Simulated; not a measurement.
# Single-point calculation of K2PdF6 (part 1 of 2)

The run: single-point calculation of K2PdF6 (P-3m1, 9 atoms in the cell). Method and program: DFT LDA+U+J, scalar-relativistic, plane waves, PAW, U = 2 eV, J = 0.5 eV on Pd atom 3 d, spin-polarised.

The structure derives from an entry of the Crystallography Open Database. It belongs to a series of runs on one base structure; here: from atoms, default search. Figures and captions count atoms from 1; the log counts them from 0 in places.

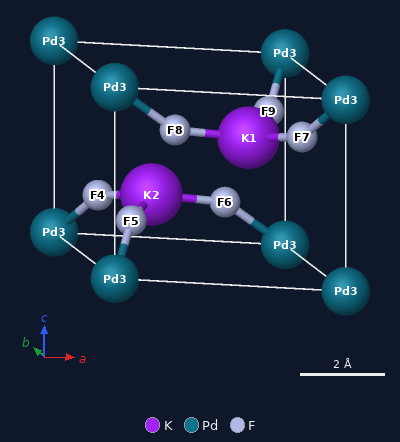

**Figure 1.** The structure (ball-and-stick view of the cell of the calculation, seen slightly off an axis; atoms are numbered from 1 in the order of the input).

Input file:
```yaml
crystal:
  lattice:
    - [5.71700172, 0.0, 0.0]
    - [-2.85850086, 4.95106873, 0.0]
    - [0.0, 0.0, 4.66700043]
  atoms:
    - { symbol: K, position: [0.6666666667, 0.3333333333, 0.7] }
    - { symbol: K, position: [0.3333333333, 0.6666666667, 0.3] }
    - { symbol: Pd, position: [0.0, 0.0, 0.0], spin: 4.0 }
    - { symbol: F, position: [0.15, 0.85, 0.24] }
    - { symbol: F, position: [0.15, 0.3, 0.24] }
    - { symbol: F, position: [0.7, 0.85, 0.24] }
    - { symbol: F, position: [0.85, 0.15, 0.76] }
    - { symbol: F, position: [0.3, 0.15, 0.76] }
    - { symbol: F, position: [0.85, 0.7, 0.76] }
basis:
  ecutwfc: 420
  ecutrho_ratio: 4
kpoints:
  mp_grid: { grid: [4, 4, 4] }
hamiltonian:
  xc: lda
  hubbard: { sites: [{ site: 2, l: d, u: 2.0, j: 0.5 }] }
scf:
  occupations: { method: gaussian, width: 0.05 }
output:
  forces: true
  stress: true
  eigenvalues: true
  populations: true
  hubbard: { sites: [{ site: 2, l: d }] }
  write_density: true
  write_potential: true
  elf: true
  volumetric_format: npy
magnetization:
  spin_polarized: true
```

Machine: 4 threads of Arm Neoverse V2, 24 GiB of memory available, shared host.

Run as:
```bash
dft run input.yaml --threads 4 --pin off --max-ram 6144MiB --backend cpu --events-out ev --progress --plain --runs-dir out
```

Log:
```
K: projections on atomic orbitals take those of the free atom [Ne] 3s2 3p6 4s1, of charge +0.00 (hamiltonian.pseudopotentials.projection_atoms); the dataset's partial waves leave at most 2.3e-7 of an orbital's norm unspanned inside its sphere
Pd: projections on atomic orbitals take those of the free atom [Ar 3d10] 4s2 4p6 4d10, of charge +0.00 (hamiltonian.pseudopotentials.projection_atoms); the dataset's partial waves leave at most 1.0e-5 of an orbital's norm unspanned inside its sphere
F: projections on atomic orbitals take those of the free atom [He] 2s2 2p5, of charge +0.00 (hamiltonian.pseudopotentials.projection_atoms); the dataset's partial waves leave at most 1.6e-8 of an orbital's norm unspanned inside its sphere
Engine: dft, aarch64-unknown-linux-gnu
Pseudopotentials: kind: paw
Pseudopotential: K, paw, valence charge 9, recommended cutoff 420 eV (normal), K.paw
Pseudopotential: Pd, paw, valence charge 18, recommended cutoff 420 eV (normal), Pd.paw
Pseudopotential: F, paw, valence charge 7, recommended cutoff 420 eV (normal), F.paw
Functional definition: SPW92
  exchange = slater_x
  correlation = pw_c
Crystal: 9 atoms, lattice volume = 132.101 Å³
Basis set: ecut = 420 eV, 2631 PW (Γ)
Bands: 50, of which v1, the nominal top of the filled ones, is band 39 counted from 1 (38 counted from 0)
Symmetry: 12 space group operations
Space group: P-3m1 (ITA 164), of the structure as read, at distance tolerance 5.1e-5 Å
Magnetic group: BNS 164.85 (UNI 1315), of the structure as read, at distance tolerance 5.1e-5 Å
k-points: 13 of 64
Non-local potential: K, projectors of the file, l = 0: 3, l = 1: 2, l = 2: 2
Non-local potential: Pd, projectors of the file, l = 0: 2, l = 1: 2, l = 2: 2, l = 3: 1
Non-local potential: F, projectors of the file, l = 0: 2, l = 1: 2, l = 2: 1
PAW form: soft (Blöchl's): semilocal exchange-correlation on the pseudo side does not see the compensation charge
PAW frozen core: K, regenerated for the run's functional, and the local potential with it (the file was generated under x = pbe(κ = 0.804, μ = 0.2195149727645171), c = pbe(β = 0.06672455060314922))
PAW frozen core: Pd, regenerated for the run's functional, and the local potential with it (the file was generated under x = pbe(κ = 0.804, μ = 0.2195149727645171), c = pbe(β = 0.06672455060314922))
PAW frozen core: F, regenerated for the run's functional, and the local potential with it (the file was generated under x = pbe(κ = 0.804, μ = 0.2195149727645171), c = pbe(β = 0.06672455060314922))
PAW one-centre angular grid: K, 110 points (default); XC on 64 Gauss nodes
PAW one-centre angular grid: Pd, 590 points (default); XC on 64 Gauss nodes
PAW one-centre angular grid: F, 110 points (default); XC on 64 Gauss nodes
Initial density: superposition of atomic densities (chi_scale 0.1, normalization cell, long waves kept (reshape's long-wave potential 0.03 eV rms))
Starting moments: Σ|m| = 4 μB on 1 of 9 sites
Initial wavefunctions: pseudopotential atomic-orbital guess
Functional: x = slater, c = lda
SCF iter   1: F=—  HF=-14597.976159 eV  |F-HF|=—  |Δ(HF+E_count)|=         —  Δρ=1.18e-1 (↑1.18e-1 ↓1.01e-1)  dr2=2.84e1  dr2_m=9.47e0  M=0.000 μB ∫|m|=0.746 μB  β_m=0.30  ethr=3.10e-3  ⟨swp⟩=8.6  Hψ=5908  notcnv=0  defer=15
preconditioner: auto → Resta (q_TF=auto, 2.499 Å⁻¹)  ε∞=4.0  [insulator: Δε(μ)=0.716 eV  Ē_g=15.064 eV  σ=0.050 eV  W_gap=1.00  n_scr=26 (ndim 8)  ℏωp=26.2 eV  f_vac=0.186  D(μ)=0.00/eV (n_scr^D=0)  ε∞_Penn≈4.0]
spin=Collinear: Resta preconditioning applied to the charge; magnetization (m = ρ↑ − ρ↓) channel mixes plain (no charge-response kernel on spin).
SCF iter   2: F=—  HF=-14593.254708 eV  |F-HF|=—  |Δ(HF+E_count)|=    4.72e0  Δρ=7.69e-2 (↑7.69e-2 ↓7.14e-2)  dr2=9.78e0  dr2_m=4.98e0  M=0.000 μB ∫|m|=0.588 μB  β_m=0.30  ethr=3.10e-3  ⟨swp⟩=3.0  Hψ=2636  notcnv=0  defer=166
SCF iter   3: F=—  HF=-14590.682088 eV  |F-HF|=—  |Δ(HF+E_count)|=    2.57e0  Δρ=5.26e-2 (↑4.33e-2 ↓5.26e-2)  dr2=9.21e-1  dr2_m=2.56e0  M=0.000 μB ∫|m|=0.492 μB  β_m=0.30  ethr=3.10e-3  ⟨swp⟩=3.6  Hψ=2500  notcnv=0  defer=166
SCF iter   4: F=—  HF=-14590.729181 eV  |F-HF|=—  |Δ(HF+E_count)|=   4.71e-2  Δρ=3.57e-2 (↑3.27e-2 ↓3.57e-2)  dr2=1.76e-1  dr2_m=1.36e0  M=0.000 μB ∫|m|=0.393 μB  β_m=0.30  ethr=1.18e-3  ⟨swp⟩=3.0  Hψ=2422  notcnv=0  defer=166
SCF iter   5: F=—  HF=-14590.880358 eV  |F-HF|=—  |Δ(HF+E_count)|=   1.51e-1  Δρ=2.57e-2 (↑2.57e-2 ↓2.40e-2)  dr2=3.77e-2  dr2_m=7.37e-1  M=0.000 μB ∫|m|=0.307 μB  β_m=0.30  ethr=2.26e-4  ⟨swp⟩=2.2  Hψ=2009  notcnv=0  defer=166
SCF iter   6: F=—  HF=-14590.979885 eV  |F-HF|=—  |Δ(HF+E_count)|=   9.95e-2  Δρ=1.85e-2 (↑1.79e-2 ↓1.85e-2)  dr2=4.29e-3  dr2_m=4.01e-1  M=0.000 μB ∫|m|=0.243 μB  β_m=0.30  ethr=4.83e-5  ⟨swp⟩=2.0  Hψ=2061  notcnv=0  defer=166
SCF iter   7: F=—  HF=-14591.036019 eV  |F-HF|=—  |Δ(HF+E_count)|=   5.61e-2  Δρ=1.36e-2 (↑1.36e-2 ↓1.34e-2)  dr2=1.32e-3  dr2_m=2.20e-1  M=0.000 μB ∫|m|=0.192 μB  β_m=0.30  ethr=5.50e-6  ⟨swp⟩=2.0  Hψ=1789  notcnv=0  defer=166
Mixer restart at iter 7: flushing history
spin-set hold released at iteration 7 (site moments contracting): the magnetisation degrees of freedom join the quasi-Newton model from the next iteration; the mixer history was flushed
SCF iter   8: F=—  HF=-14591.067179 eV  |F-HF|=—  |Δ(HF+E_count)|=   3.12e-2  Δρ=1.02e-2 (↑1.02e-2 ↓9.94e-3)  dr2=8.12e-4  dr2_m=1.22e-1  M=0.000 μB ∫|m|=0.152 μB  β_m=0.65  ethr=1.69e-6  ⟨swp⟩=2.4  Hψ=1709  notcnv=0  defer=166
SCF iter   9: F=—  HF=-14591.107809 eV  |F-HF|=—  |Δ(HF+E_count)|=   4.06e-2  Δρ=9.86e-4 (↑5.41e-4 ↓9.86e-4)  dr2=3.70e-4  dr2_m=6.63e-4  M=0.000 μB ∫|m|=0.022 μB  β_m=0.82  ethr=1.04e-6  ⟨swp⟩=2.5  Hψ=2508  notcnv=0  defer=166
SCF iter  10: F=—  HF=-14591.108363 eV  |F-HF|=—  |Δ(HF+E_count)|=   5.54e-4  Δρ=6.78e-4 (↑6.78e-4 ↓2.64e-4)  dr2=9.49e-4  dr2_m=7.46e-5  M=0.000 μB ∫|m|=0.007 μB  β_m=0.74  ethr=4.75e-7  ⟨swp⟩=2.0  Hψ=2238  notcnv=0  defer=166
SCF iter  11: F=—  HF=-14591.108226 eV  |F-HF|=—  |Δ(HF+E_count)|=   1.36e-4  Δρ=1.92e-4 (↑7.39e-5 ↓1.92e-4)  dr2=6.06e-5  dr2_m=1.06e-5  M=0.000 μB ∫|m|=0.003 μB  β_m=0.74  ethr=4.75e-7  ⟨swp⟩=2.0  Hψ=2148  notcnv=0  defer=166
SCF iter  12: F=—  HF=-14591.108226 eV  |F-HF|=—  |Δ(HF+E_count)|=   4.66e-8  Δρ=3.26e-5 (↑1.14e-5 ↓3.26e-5)  dr2=1.57e-6  dr2_m=3.19e-7  M=0.000 μB ∫|m|=0.000 μB  β_m=0.84  ethr=7.76e-8  ⟨swp⟩=2.0  Hψ=1383  notcnv=0  defer=166
SCF iter  13: F=—  HF=-14591.108227 eV  |F-HF|=—  |Δ(HF+E_count)|=   3.05e-7  Δρ=7.16e-6 (↑7.16e-6 ↓3.86e-6)  dr2=1.44e-7  dr2_m=6.57e-9  M=0.000 μB ∫|m|=0.000 μB  β_m=0.83  ethr=2.01e-9  ⟨swp⟩=2.0  Hψ=1768  notcnv=0  defer=166
iter 14 did not close the SCF: its close was put off for a magnetic moment that had not settled (scf_convergence_deferred on its scf_iter line)
SCF iter  14: F=-14591.108227 eV  HF=-14591.108227 eV  |F-HF|=9.99e-9  |Δ(HF+E_count)|=   5.72e-8  Δρ=1.32e-6 (↑1.32e-6 ↓9.27e-7)  dr2=1.09e-8  dr2_m=3.78e-10  M=0.000 μB ∫|m|=0.000 μB  β_m=0.92  ethr=1.28e-10  ⟨swp⟩=16.8  Hψ=9669  notcnv=0
SCF iter  15: F=-14591.108227 eV  HF=-14591.108227 eV  |F-HF|=3.64e-10  |Δ(HF+E_count)|=   1.18e-8  Δρ=5.39e-7 (↑3.17e-7 ↓5.39e-7)  dr2=1.23e-9  dr2_m=3.76e-11  M=0.000 μB ∫|m|=0.000 μB  ethr=1.40e-11  ⟨swp⟩=4.7  Hψ=6099  notcnv=0
SCF 1 converged in 15 iterations: F = -14591.108227 eV  dr2 = 1.23e-9
  greatest PAW one-centre occupation: 0.998 electrons in one spin orbital (limit 2), on the Pd atom at site 2 (counted from 0), in its partial waves of l = 0
```

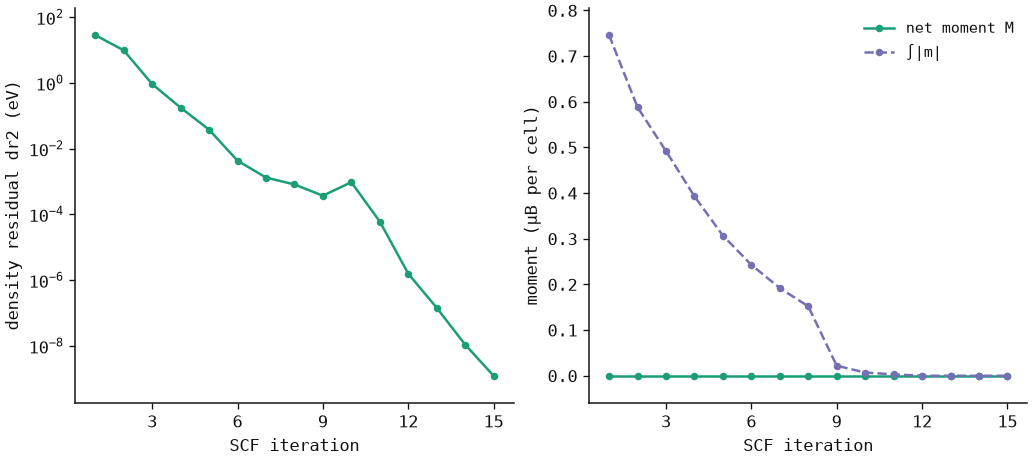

**Figure 2.** Convergence of the self-consistent field: density residual dr2 and magnetic moment against the SCF iteration. The residual comes down, with one marked jump up, by a factor of about 2.5, at step 10. The net moment stays at 0.0 μB per cell, and ∫|m| falls to zero.

```
WARN: the starting moments were not kept: the SCF closed with an absolute magnetisation of 3.8e-6 μB, where they sum to 4 μB in size (1 site). That is at most 0.1 of that sum. Measured as dr2_m measures the in/out step, that magnetisation stands 2.5e-12 eV from none, at or under the dr2_threshold of 1.0e-7 eV: it is no larger than a step whose dr2_m would equal this threshold. The system may hold no moment; this SCF shows only that its start led to no more than that. To try another start: raise the starting moments (crystal.atoms[].spin, magnetization.per_species, magnetization.initial_magnetization, or on a non-collinear deck that types none of these the spinor_matrix: blocks that start its atoms; where the total moment is fixed, keep their sum and leave initial_magnetization as it is; typed ones take the place of any that the run laid by itself, positive ones on a crystal's lanthanoids without a Hubbard term where scf.initial_density.shell_occupations: [] is typed) or, if the notice of its spin-set hold's release reads "site moments contracting" or "site moments show no strong build", lengthen the hold (scf.mixing.spin_hold: { on: { confirm: 4 } }). Each may lead to a state that holds a moment. A second SCF, from the converged charge density, with the starting moments and any scf.initial_density.shell_occupations laid on it anew, would have followed, and was not run: the deck does not ask for one (magnetization.retry_lost_moments is false, the default). To let it run, set magnetization.retry_lost_moments: true and run the deck again, where that key's refused combinations let it; where memory then withholds it, that run's warning says so.
SCF converged after 15 iterations
Magnetization: 0.0000 μB (39.0000 up, 39.0000 down)
Absolute magnetization: 0.0000 μB (∫|ρ↑−ρ↓|, with the PAW one-centre terms)
Spin contamination: 0.0000 ħ² per cell (⟨S²⟩ above its minimum at these occupations)
Per-site moments (μB) at R_I (Å): [(-5.791879796875752e-8, 0.7577052197713615), (-5.7918797979464036e-8, 0.7577052197713615), (6.521203636465624e-7, 0.7673782607774164), (1.1324295218815136e-7, 0.7577052197713615), (1.1324295225469243e-7, 0.7577052197713617), (1.1324295219854088e-7, 0.7577052197713617), (1.1324295214885704e-7, 0.7577052197713615), (1.1324295222244345e-7, 0.7577052197713617), (1.1324295221409539e-7, 0.7577052197713615)]
Free energy (F): -14591.108227 eV
Harris-Foulkes:  -14591.108227 eV  (|F-HF|=3.64e-10)
Internal energy: -14591.108227 eV  (E = F + TS)
E sigma→0 (E₀):  -14591.108227 eV
Fermi energy:    4.651031 eV
```

The run behind this (9 atoms in its input) took 5.5 s of wall time on 4 threads of Arm Neoverse V2. The machine was shared, and the program was a development build.
